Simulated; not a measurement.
# The vacancy V_Br (site 2) in BaBr2 (Pnma) at charge 0

Aim: the structure, spin and electronic states of V_Br (site 2) in BaBr2 (Pnma) with charge 0. The model is a cell of 72 host atoms with 1 Br taken out.

Main program and level: unnamed code; plane-wave PAW DFT, PBEsol; relaxation and single points of a defect supercell.

### Step 1. The starting structure

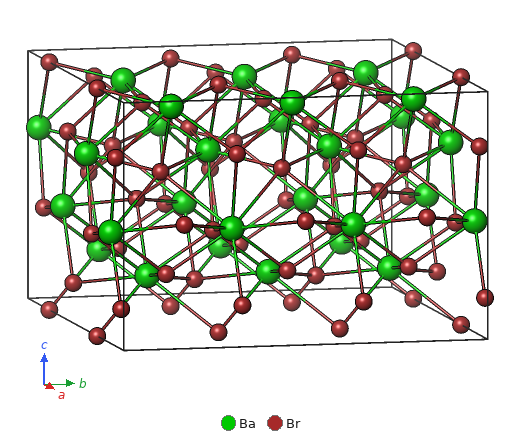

The cell as given, slightly off an axis (barium green, bromine red). Some periodic images of atoms are drawn too.

The cell holds 71 atoms: 24 Ba and 47 Br. Cell: a = 16.302 Å, b = 14.718 Å, c = 9.828 Å, α = 90.0°, β = 90.0°, γ = 90.0°. It derives from BaBr2 (space group Pnma). Nearest the centre at fractional (0.514, 0.417, 0.169): Ba49 at 3.34 Å, Ba2 at 3.36 Å, Ba14 at 3.36 Å, Ba40 at 3.71 Å, Ba52 at 3.71 Å, Br45 at 3.76 Å, Br56 at 3.76 Å, Br11 at 3.81 Å.

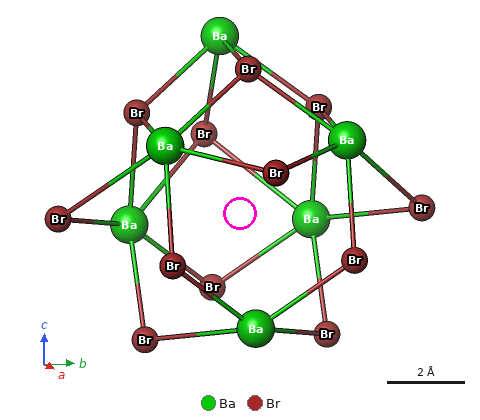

The atoms within 5 Å of the centre. A ring marks the centre wherever it is empty.

Coordinates:

```xyz
71
Lattice="16.3018 0.0000 0.0000 0.0000 14.7176 0.0000 0.0000 0.0000 9.8277" Properties=species:S:1:pos:R:3 pbc="T T T"
Ba    2.0172    1.2265    8.6719
Ba    6.1337    3.6794    1.1558
Ba    6.0927    1.2265    6.0697
Ba    2.0582    3.6794    3.7580
Br    0.2272    1.2265    1.6626
Br    7.9237    3.6794    8.1651
Br    4.3027    1.2265    3.2512
Br    3.8482    3.6794    6.5765
Br    2.9101    3.6794    0.6902
Br    5.2408    1.2265    9.1375
Br    6.9855    3.6794    4.2237
Br    1.1654    1.2265    5.6041
Ba    2.0172    6.1323    8.6719
Ba    6.1337    8.5853    1.1558
Ba    6.0927    6.1323    6.0697
Ba    2.0582    8.5853    3.7580
Br    0.2272    6.1323    1.6626
Br    7.9237    8.5853    8.1651
Br    4.3027    6.1323    3.2512
Br    3.8482    8.5853    6.5765
Br    2.9101    8.5853    0.6902
Br    5.2408    6.1323    9.1375
Br    6.9855    8.5853    4.2237
Br    1.1654    6.1323    5.6041
Ba    2.0172   11.0382    8.6719
Ba    6.1337   13.4911    1.1558
Ba    6.0927   11.0382    6.0697
Ba    2.0582   13.4911    3.7580
Br    0.2272   11.0382    1.6626
Br    7.9237   13.4911    8.1651
Br    4.3027   11.0382    3.2512
Br    3.8482   13.4911    6.5765
Br    2.9101   13.4911    0.6902
Br    5.2408   11.0382    9.1375
Br    6.9855   13.4911    4.2237
Br    1.1654   11.0382    5.6041
Ba   10.1681    1.2265    8.6719
Ba   14.2845    3.6794    1.1558
Ba   14.2435    1.2265    6.0697
Ba   10.2091    3.6794    3.7580
Br    8.3781    1.2265    1.6626
Br   16.0745    3.6794    8.1651
Br   12.4535    1.2265    3.2512
Br   11.9991    3.6794    6.5765
Br   11.0609    3.6794    0.6902
Br   13.3917    1.2265    9.1375
Br   15.1364    3.6794    4.2237
Br    9.3163    1.2265    5.6041
Ba   10.1681    6.1323    8.6719
Ba   14.2845    8.5853    1.1558
Ba   14.2435    6.1323    6.0697
Ba   10.2091    8.5853    3.7580
Br   16.0745    8.5853    8.1651
Br   12.4535    6.1323    3.2512
Br   11.9991    8.5853    6.5765
Br   11.0609    8.5853    0.6902
Br   13.3917    6.1323    9.1375
Br   15.1364    8.5853    4.2237
Br    9.3163    6.1323    5.6041
Ba   10.1681   11.0382    8.6719
Ba   14.2845   13.4911    1.1558
Ba   14.2435   11.0382    6.0697
Ba   10.2091   13.4911    3.7580
Br    8.3781   11.0382    1.6626
Br   16.0745   13.4911    8.1651
Br   12.4535   11.0382    3.2512
Br   11.9991   13.4911    6.5765
Br   11.0609   13.4911    0.6902
Br   13.3917   11.0382    9.1375
Br   15.1364   13.4911    4.2237
Br    9.3163   11.0382    5.6041
```

The host's dielectric constants go in as inputs: (3.83, 3.85, 3.88) for the electrons alone, (11.30, 10.17, 11.19) with the ions, from a response run on this crystal (DFPT, PBEsol) at that run's own cell.

The cell's shortest repeat is 9.8 Å.

The run is spin-polarised, with the moment locked to 1 μB.

### Step 2. Geometry, PBEsol

Random displacements of about 0.05 Å break the site symmetry at the start, so that the relaxation can reach a distorted minimum if there is one. Forces are taken at one point at (¼, ¼, ¼). The electron count is odd, so at least one spin is unpaired; this run locks the moment at 1 μB.

File q0_M1.relax/input.yaml:

```yaml
crystal:
  lattice:
    - [8.1508802, 0.0, 0.0]
    - [0.0, 4.90586537, 0.0]
    - [0.0, 0.0, 9.8277446]
  atoms:
    - { symbol: Ba, position: [0.24748418, 0.25, 0.88239027] }
    - { symbol: Ba, position: [0.75251582, 0.75, 0.11760973] }
    - { symbol: Ba, position: [0.74748418, 0.25, 0.61760973] }
    - { symbol: Ba, position: [0.25251582, 0.75, 0.38239027] }
    - { symbol: Br, position: [0.02787749, 0.25, 0.16917777] }
    - { symbol: Br, position: [0.97212251, 0.75, 0.83082223] }
    - { symbol: Br, position: [0.52787749, 0.25, 0.33082223] }
    - { symbol: Br, position: [0.47212251, 0.75, 0.66917777] }
    - { symbol: Br, position: [0.35702433, 0.75, 0.07022943] }
    - { symbol: Br, position: [0.64297567, 0.25, 0.92977057] }
    - { symbol: Br, position: [0.85702433, 0.75, 0.42977057] }
    - { symbol: Br, position: [0.14297567, 0.25, 0.57022943] }
  supercell: [2, 3, 1]
  defects: [{ vacancy: 52 }]
basis:
  ecutwfc: 420
  xc_grid: 2
hamiltonian:
  xc: pbesol
  pseudopotentials: { kind: paw, paw: { folder: soft_1 }, xc_functional: pbe }
kpoints:
  mp_grid: { grid: [1, 1, 1], shift: [0.25, 0.25, 0.25] }
magnetization:
  spin_polarized: true
  initial_magnetization: 1
  spin_locking: { lock_magnetization: hard }
scf:
  occupations: { method: fixed }
  max_iter: 100
output:
  forces: true
  charged_corrections: { epsilon: [3.83, 3.85, 3.88], static_epsilon: [11.3, 10.17, 11.19] }
relax:
  f_tol: 0.02
  max_steps: 80
  random_displacement: { amplitude: 0.05, seed: 1333 }
checkpoint:
  write: "../q0_M1.relax.run"
  compress: false
  write_wavefunctions: true
  write_every: 100000
```

Run with:

```console
$ dft run input.yaml --threads 8 --pin off --max-ram 15073MiB --backend cpu --events-out ev --progress --plain --runs-dir out
```

Numbers of over 12 decimals in the logs are rounded to 6 here.

What it wrote:

```text
[... repeated set-up lines and file paths are left out, and long positions are rounded to six places ...]
Engine: dft, aarch64-unknown-linux-gnu
Pseudopotentials: kind: paw
Pseudopotential: Ba, paw, valence charge 10, recommended cutoff 420 eV (normal), soft_1/Ba.paw
Pseudopotential: Br, paw, valence charge 7, recommended cutoff 420 eV (normal), soft_1/Br.paw
Functional definition: PBEsol
  exchange = pbesol_x
  correlation = pbesol_c
Crystal: 71 atoms, lattice volume = 2357.899 Å³
Basis set: ecut = 420 eV, 46151 PW (Γ), exchange–correlation on 240×200×144 points (8 copies of the dense FFT grid, shifted against one another)
Bands: 356, of which v1, the nominal top of the filled ones, is band 285 counted from 1 (284 counted from 0)
Symmetry: 1 space group operations
k-points: 1
Non-local potential: Ba, projectors of the file, l = 0: 3, l = 1: 2, l = 2: 2, l = 3: 2
Non-local potential: Br, projectors of the file, l = 0: 2, l = 1: 2, l = 2: 2
PAW form: soft (Blöchl's): semilocal exchange-correlation on the pseudo side does not see the compensation charge
PAW frozen core: Ba, regenerated for the run's functional, and the local potential with it (the file was generated under x = pbe(κ = 0.804, μ = 0.219515), c = pbe(β = 0.066725))
PAW frozen core: Br, regenerated for the run's functional, and the local potential with it (the file was generated under x = pbe(κ = 0.804, μ = 0.219515), c = pbe(β = 0.066725))
PAW one-centre angular grid: Ba, 194 points (default); XC on 64 Gauss nodes
PAW one-centre angular grid: Br, 110 points (default); XC on 64 Gauss nodes
Initial density: superposition of atomic densities (chi_scale 0.1, normalization cell, long waves kept (reshape's long-wave potential 0.25 eV rms))
Starting moments: Σ|m| = 1 μB on 71 of 71 sites
Initial wavefunctions: pseudopotential atomic-orbital guess
Functional: x = pbesol(κ = 0.804, μ = 0.123457), c = pbesol(β = 0.046)
SCF iter   1: F=—  HF=-269508.826989 eV  |F-HF|=—  |Δ(HF+E_count)|=         —  Δρ=1.76e-2 (↑1.76e-2 ↓1.74e-2)  dr2=8.02e1  dr2_m=1.97e-2  M=1.000 μB ∫|m|=1.023 μB  β_m=0.30  ethr=3.10e-3  ⟨swp⟩=6.0  Hψ=2140  notcnv=0  defer=136
preconditioner: auto → Resta (q_TF=auto, 2.153 Å⁻¹)  ε∞=3.5  [insulator: Δε(μ)=1.037 eV  Ē_g=11.124 eV  n_scr=402 (ndim 8)  ℏωp=17.5 eV  f_vac=0.001  ε∞_Penn≈3.5]
spin=Collinear: Resta preconditioning applied to the charge; magnetization (m = ρ↑ − ρ↓) channel mixes plain (no charge-response kernel on spin).
SCF iter   2: F=—  HF=-269490.665667 eV  |F-HF|=—  |Δ(HF+E_count)|=    1.82e1  Δρ=1.05e-2 (↑1.05e-2 ↓1.04e-2)  dr2=2.97e1  dr2_m=1.14e-2  M=1.000 μB ∫|m|=1.019 μB  β_m=0.52  ethr=3.10e-3  ⟨swp⟩=3.5  Hψ=1066  notcnv=0  defer=138
SCF iter   3: F=—  HF=-269479.297727 eV  |F-HF|=—  |Δ(HF+E_count)|=    1.14e1  Δρ=2.74e-3 (↑2.69e-3 ↓2.74e-3)  dr2=1.57e0  dr2_m=9.25e-4  M=1.000 μB ∫|m|=1.060 μB  β_m=0.76  ethr=3.10e-3  ⟨swp⟩=4.5  Hψ=1413  notcnv=0  defer=136
SCF iter   4: F=—  HF=-269478.872240 eV  |F-HF|=—  |Δ(HF+E_count)|=   4.25e-1  Δρ=8.02e-4 (↑8.02e-4 ↓7.40e-4)  dr2=1.09e-1  dr2_m=6.90e-5  M=1.000 μB ∫|m|=1.034 μB  β_m=0.80  ethr=2.76e-4  ⟨swp⟩=5.5  Hψ=1209  notcnv=0  defer=139
SCF iter   5: F=—  HF=-269478.873369 eV  |F-HF|=—  |Δ(HF+E_count)|=   1.13e-3  Δρ=2.30e-4 (↑2.30e-4 ↓2.20e-4)  dr2=9.38e-3  dr2_m=6.50e-6  M=1.000 μB ∫|m|=1.026 μB  β_m=0.90  ethr=1.92e-5  ⟨swp⟩=6.0  Hψ=956  notcnv=0  defer=139
SCF iter   6: F=—  HF=-269478.875955 eV  |F-HF|=—  |Δ(HF+E_count)|=   2.59e-3  Δρ=5.42e-5 (↑5.38e-5 ↓5.42e-5)  dr2=4.96e-4  dr2_m=2.33e-7  M=1.000 μB ∫|m|=1.023 μB  β_m=0.95  ethr=1.65e-6  ⟨swp⟩=4.5  Hψ=1224  notcnv=0  defer=139
SCF iter   7: F=—  HF=-269478.876159 eV  |F-HF|=—  |Δ(HF+E_count)|=   2.05e-4  Δρ=1.09e-5 (↑1.02e-5 ↓1.09e-5)  dr2=1.46e-5  dr2_m=5.70e-8  M=1.000 μB ∫|m|=1.023 μB  β_m=0.97  ethr=8.71e-8  ⟨swp⟩=3.0  Hψ=1062  notcnv=0  defer=139
SCF iter   8: F=-269478.876176 eV  HF=-269478.876176 eV  |F-HF|=2.12e-7  |Δ(HF+E_count)|=   1.61e-5  Δρ=2.32e-6 (↑2.29e-6 ↓2.32e-6)  dr2=7.38e-7  dr2_m=1.00e-9  M=1.000 μB ∫|m|=1.022 μB  ethr=1.76e-9  ⟨swp⟩=3.5  Hψ=1831  notcnv=0
SCF 1 converged in 8 iterations: F = -269478.876176 eV  dr2 = 7.38e-7
  greatest PAW one-centre occupation: 0.955 electrons in one spin orbital (limit 2), on the Ba atom at site 13 (counted from 0), in its partial waves of l = 0
relax step   1: F+E_penalty+E_count = -269478.87617578 eV  Δ(F+E_penalty+E_count) = +0.000e0 eV  max|allowed force component| = 3.877e-1 eV/Å  Δτ_max = 0.0000 Å  (8 SCF iters, dr2 threshold 1.00e-5 eV, accepted)
[... the SCF cycles and remarks between the steps are left out from here to the last step ...]
relax step   2: F+E_penalty+E_count = -269479.10471721 eV  Δ(F+E_penalty+E_count) = -2.285e-1 eV  max|allowed force component| = 1.538e-1 eV/Å  Δτ_max = 0.1117 Å  (5 SCF iters, dr2 threshold 9.39e-6 eV, accepted)
relax step   3: F+E_penalty+E_count = -269479.15393884 eV  Δ(F+E_penalty+E_count) = -4.922e-2 eV  max|allowed force component| = 2.093e-2 eV/Å  Δτ_max = 0.0430 Å  (6 SCF iters, dr2 threshold 1.48e-6 eV, accepted)
SCF iter   1: F=—  HF=-269479.156872 eV  |F-HF|=—  |Δ(HF+E_count)|=         —  Δρ=1.19e-4 (↑1.19e-4 ↓1.18e-4)  dr2=2.99e-3  dr2_m=1.55e-6  M=1.000 μB ∫|m|=1.025 μB  β_m=0.30  ethr=8.16e-6  ⟨swp⟩=6.0  Hψ=1328  notcnv=0  defer=139
SCF iter   2: F=—  HF=-269479.156404 eV  |F-HF|=—  |Δ(HF+E_count)|=   4.67e-4  Δρ=8.06e-5 (↑8.06e-5 ↓8.00e-5)  dr2=1.31e-3  dr2_m=6.98e-7  M=1.000 μB ∫|m|=1.025 μB  β_m=0.59  ethr=5.25e-7  ⟨swp⟩=1.0  Hψ=760  notcnv=0  defer=139
SCF iter   3: F=—  HF=-269479.156044 eV  |F-HF|=—  |Δ(HF+E_count)|=   3.60e-4  Δρ=1.49e-5 (↑1.49e-5 ↓1.48e-5)  dr2=2.26e-5  dr2_m=1.66e-8  M=1.000 μB ∫|m|=1.025 μB  β_m=0.77  ethr=2.29e-7  ⟨swp⟩=2.0  Hψ=1012  notcnv=0  defer=139
SCF iter   4: F=—  HF=-269479.155330 eV  |F-HF|=—  |Δ(HF+E_count)|=   7.14e-4  Δρ=3.08e-6 (↑3.07e-6 ↓3.08e-6)  dr2=2.39e-6  dr2_m=1.66e-9  M=1.000 μB ∫|m|=1.025 μB  β_m=0.78  ethr=3.97e-9  ⟨swp⟩=2.0  Hψ=1013  notcnv=0  defer=134
SCF iter   5: F=—  HF=-269479.155330 eV  |F-HF|=—  |Δ(HF+E_count)|=   1.26e-8  Δρ=8.95e-7 (↑8.95e-7 ↓8.66e-7)  dr2=1.04e-7  dr2_m=2.80e-10  M=1.000 μB ∫|m|=1.025 μB  β_m=0.89  ethr=4.20e-10  ⟨swp⟩=2.5  Hψ=1011  notcnv=0  defer=134
SCF iter   6: F=-269479.155330 eV  HF=-269479.155330 eV  |F-HF|=2.21e-9  |Δ(HF+E_count)|=   7.43e-8  Δρ=2.29e-7 (↑2.25e-7 ↓2.29e-7)  dr2=6.47e-9  dr2_m=8.99e-12  M=1.000 μB ∫|m|=1.025 μB  ethr=1.76e-11  ⟨swp⟩=3.5  Hψ=1834  notcnv=0
SCF 4 converged in 6 iterations: F = -269479.155330 eV  dr2 = 6.47e-9
relax step   4: F+E_penalty+E_count = -269479.15533046 eV  Δ(F+E_penalty+E_count) = -1.392e-3 eV  max|allowed force component| = 4.657e-3 eV/Å  Δτ_max = 0.0141 Å  (6 SCF iters, accepted)
NSCF: frozen V_eff on 1 k-points
the band table was solved once a step of the walk had ended and its energy, with any forces and stress, was formed, with the checks that follow a solve (3386 applications of the Hamiltonian). They found nothing against the state; [...]
SCF converged after 6 iterations
Stability checked in part: among states of this total moment the steps that led to this state did not find it unstable. No probe was made; neither looks for a lower state of another moment (fixed_total_moment; see scf.lower_state_search)
Magnetization: 1.0000 μB (285.0000 up, 284.0000 down)
Absolute magnetization: 1.0275 μB (∫|ρ↑−ρ↓|, with the PAW one-centre terms)
Spin contamination: 0.0009 ħ² per cell (⟨S²⟩ above its minimum at these occupations)
Per-site moments (μB) at R_I (Å): [(0.000130034, 1.312493), (0.030465, 1.309267), (0.00173886, 1.314038), [... 68 left out ...]
Free energy (F): -269479.155330 eV
Harris-Foulkes:  -269479.155330 eV  (|F-HF|=2.21e-9)
Internal energy: -269479.155330 eV  (E = F + TS)
E sigma→0 (E₀):  -269479.155330 eV
Fermi energy:    7.908468 (↑ 7.908468, ↓ 4.265166) eV
--- Per-component energies (eV) ---
  E_band       = -1891.399272
  E_kinetic    = 10039.988012
  E_local      = -16152.613776  (includes V_loc(G=0)·N_el)
  E_nonlocal   = 4702.289834
  E_hartree    = 4519.521280
  E_xc         = -13908.344410
  E_vxc        = -8240.645632  (∫ρ·V_xc dr)
  E_paw        = -229284.592974  (= ΣΔE_a)
  E_vpaw       = -1279.460216  (= ΣTr[D̂ρ^β])
  E_aug_tail   = -0.000114  (compensation charges beyond the density's cutoff)
  E_ewald      = -29403.374415
  E_core_change = 7.971233  (= ΣΔE_core)
  E_smearing   = -0.000000  (= −TS)
  E_closure    = -0.000000  (closes the sum)
  Σ components = -269479.155330   (vs F -269479.155330, Δ=0.00e0)
--- Forces (eV/Å), atoms counted from 1 ---
  atom   1  Ba     0.00310624     0.00268744    -0.00099623
  atom   2  Ba    -0.00105789     0.00190567     0.00008823
  [... 8 atoms left out ...]
  atom  11  Br     0.00309633     0.00038497    -0.00015168
  [... 2 atoms left out ...]
  atom  14  Ba    -0.00119749    -0.00455279    -0.00090413
  [... 7 atoms left out ...]
  atom  22  Br     0.00131571    -0.00077205     0.00043326
  atom  23  Br     0.00067183     0.00124501    -0.00018942
  [... 16 atoms left out ...]
  atom  40  Ba    -0.00159185     0.00241302     0.00022256
  [... 4 atoms left out ...]
  atom  45  Br     0.00083412    -0.00080293     0.00078709
  [... 3 atoms left out ...]
  atom  49  Ba    -0.00310554    -0.00225819    -0.00099315
  [... 2 atoms left out ...]
  atom  52  Ba     0.00036637    -0.00277802     0.00126805
  [... 3 atoms left out ...]
  atom  56  Br     0.00144218     0.00247224    -0.00064040
  [... 15 atoms left out ...]
  max |Σ_I F_I| component: 1.17e-5 eV/Å
--- Band table (eV) ---
  k-point 0 ↑: bands = ["-21.3739", "-21.3713", "-21.3688", "-21.3681", [... 348 left out ...] "10.5824", "10.5867", "10.6161", "10.6334"]
  k-point 0 ↓: bands = ["-21.3735", "-21.3709", "-21.3687", "-21.3679", [... 348 left out ...] "10.5924", "10.5989", "10.6322", "10.6517"]
--- Relaxed structure (4 steps of the walk, 4 accepted, 0 SCFs on fresh bases) ---
  F+E_penalty+E_count = -269479.15533046 eV   max|allowed force component| = 4.657e-3 eV/Å
  atoms:
    - { symbol: Ba, position: [0.123286, 0.083712, 0.882026] }
    - { symbol: Ba, position: [0.375740, 0.248757, 0.115119] }
    [... 8 atoms left out ...]
    - { symbol: Br, position: [0.430737, 0.252320, 0.424882] }
    [... 2 atoms left out ...]
    - { symbol: Ba, position: [0.375720, 0.585289, 0.115420] }
    [... 7 atoms left out ...]
    - { symbol: Br, position: [0.322491, 0.417142, 0.929402] }
    - { symbol: Br, position: [0.430912, 0.581805, 0.425132] }
    [... 16 atoms left out ...]
    - { symbol: Ba, position: [0.628795, 0.248791, 0.386763] }
    [... 4 atoms left out ...]
    - { symbol: Br, position: [0.675162, 0.252612, 0.073080] }
    [... 3 atoms left out ...]
    - { symbol: Ba, position: [0.622606, 0.417028, 0.881000] }
    [... 2 atoms left out ...]
    - { symbol: Ba, position: [0.628937, 0.585227, 0.386845] }
    [... 3 atoms left out ...]
    - { symbol: Br, position: [0.675243, 0.581331, 0.073114] }
    [... 15 atoms left out ...]
```

Wall time 3.6 min (8 threads of Arm Neoverse V1, shared host); peak memory 7.9 GiB.

Relaxation path:

| step | energy less that of the first step (eV) | largest force component (eV/Å) |
| --- | --- | --- |
| 1 | 0.0000 | 0.3877 |
| 2 | -0.2285 | 0.1538 |
| 3 | -0.2778 | 0.0209 |
| 4 | -0.2792 | 0.0047 |

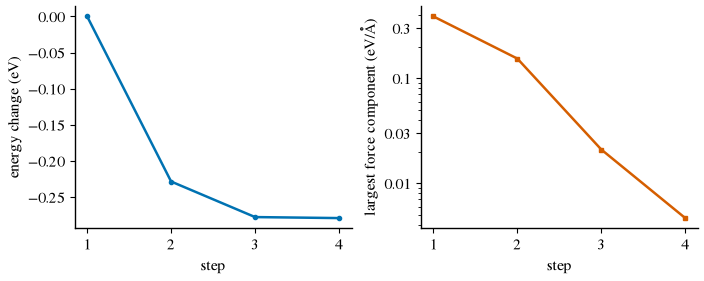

Energy and largest force along the relaxation.

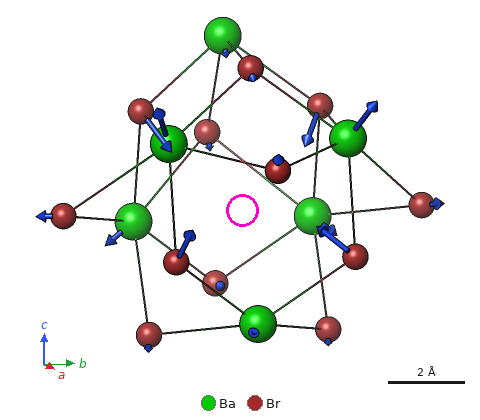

Displacements in the relaxation from the typed sites near the centre, exaggerated, the mean shift taken out; the longest in the cell stands for 0.07 Å. A ring marks the centre wherever it is empty.

The atoms that moved most (Å, from the sites as typed, ahead of the random displacement, the mean shift of all atoms taken out):

| atom | dx | dy | dz | length |
| --- | --- | --- | --- | --- |
| Br56 | -0.052 | -0.035 | 0.031 | 0.070 |
| Br45 | -0.054 | 0.033 | 0.031 | 0.070 |
| Ba52 | 0.045 | 0.022 | 0.047 | 0.068 |
| Ba40 | 0.042 | -0.023 | 0.046 | 0.067 |
| Br11 | 0.037 | 0.029 | -0.045 | 0.065 |
| Br23 | 0.040 | -0.028 | -0.043 | 0.065 |
| Br44 | 0.007 | -0.011 | 0.037 | 0.039 |
| Br55 | 0.009 | 0.008 | 0.037 | 0.039 |

The largest force component ends at 0.0047 eV/Å, within the tolerance of 0.02 eV/Å. The energy fell by 0.28 eV, counted from the randomly displaced start.

Neighbours of the ideal centre at the end:

| atom | distance (Å) |
| --- | --- |
| Ba49 | 3.341 |
| Ba2 | 3.386 |
| Ba14 | 3.393 |
| Br45 | 3.692 |
| Br56 | 3.699 |
| Br11 | 3.742 |
| Br23 | 3.751 |
| Ba40 | 3.766 |
| Ba52 | 3.774 |

(Continued in part 2 of 2.)

[Logs are printed without paths, hosts, clocks, repeated set-up lines and the standing remarks that a program may print on its own settings, such as how far it seeks lower states.]

[Hosts, paths, dates, database ids (printed as entryN), source tags and the programs' standing remarks are cut or masked in the printed files.]

[A defect's name tells the site on which it was built; relaxed atoms can leave that site.]

[For some hosts the program warned that the k-mesh of the response run may be too coarse for force constants and the static dielectric constant; such warnings are not shown here.]
